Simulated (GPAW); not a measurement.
# K₂Te: electron bands

K₂Te (space group Fm3̄m, No. 225), a = 8.152 Å. The plot shows bands taken from an LDA calculation by GPAW (a plane-wave cutoff of 450 eV). Dots are the computed points. Zero is the top of the valence band.

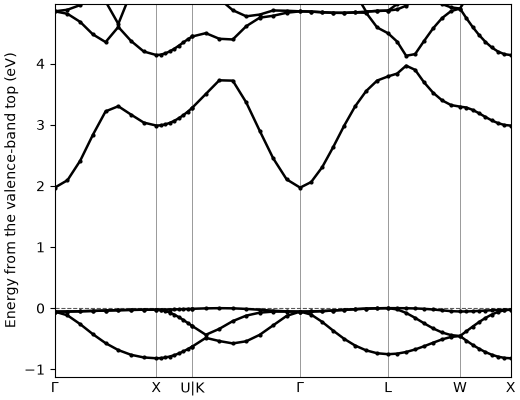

On the lines shown, the highest filled state is at L, the lowest empty one at Γ. The gap between them is 1.97 eV and indirect; the smallest vertical gap is 2.03 eV, at Γ. The top valence bands (3 of them) reach down to −0.8 eV. Gaps from LDA tend to fall short of measured ones, often by a third or more. The run leaves out spin–orbit coupling, which for Te splits and shifts bands noticeably.

| point | highest filled (eV) | lowest empty (eV) | difference (eV) |
| --- | --- | --- | --- |
| Γ | −0.06 | 1.97 | 2.03 |
| X | −0.02 | 2.99 | 3.01 |
| U | −0.01 | 3.28 | 3.29 |
| K | −0.01 | 3.28 | 3.29 |
| L | 0.00 | 3.79 | 3.79 |
| W | −0.05 | 3.29 | 3.35 |

Wall times in the study that this comes from, which may hold more runs than are used here (GPAW, LDA, K2Te, 3 atoms, cutoff 450 eV), all on 4 MPI ranks of Arm Neoverse V1, shared host:

| run | k-mesh | wall time |
| --- | --- | --- |
| SCF | 6×6×6 | 12 s |
| bands | – | 35 s |

Each time is that of one step. Some steps read the files of earlier runs, which need not all be listed here.
